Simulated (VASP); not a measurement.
# Density of states of CeO₂

CeO₂ in the cubic space group Fm3̄m, with a = 5.423 Å. Calculated in VASP with the LDA+U functional (11 × 11 × 11 k-points). An effective U acts on Ce f (7 eV). The curves are smoothed (Gaussian, σ = 0.1 eV). Projections count the spheres around the atoms, so they don't add up to the total; percentages are shares of the projected part. Zero is the top of the valence band.

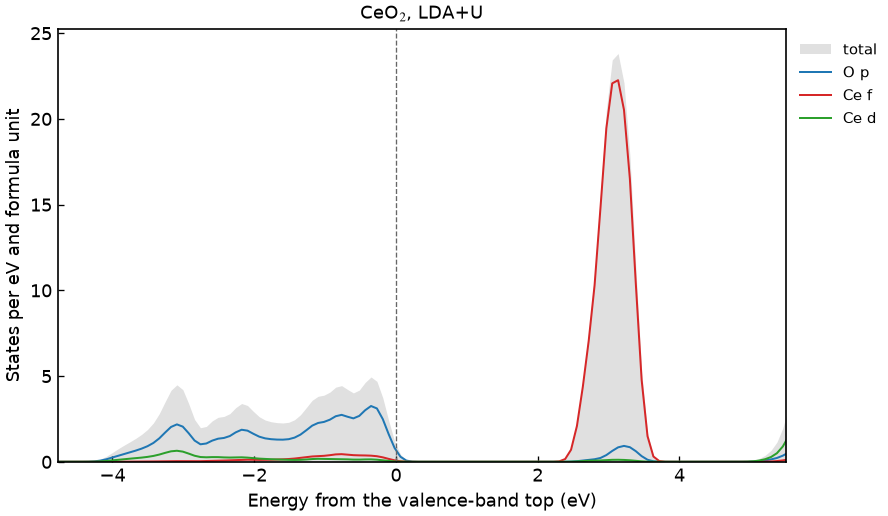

At the top of the valence band, within 1 eV of its edge, the states are mainly O p (85 %) with Ce f (11 %). A gap of 2.5 eV follows; the lowest empty states (up to 1.5 eV above the edge) are almost purely Ce f (96 %). The upper valence band spans 4.2 eV and holds 12 electrons per formula unit.

The run has no spin–orbit coupling, which matters for Ce.

The run (VASP, SCF and DOS, LDA+U, spin-polarised, CeO2, 3 atoms, k-mesh 11×11×11, cutoff 520 eV) took 1.9 min on 8 MPI ranks of Intel Xeon Platinum 8488C (Sapphire Rapids), shared host.
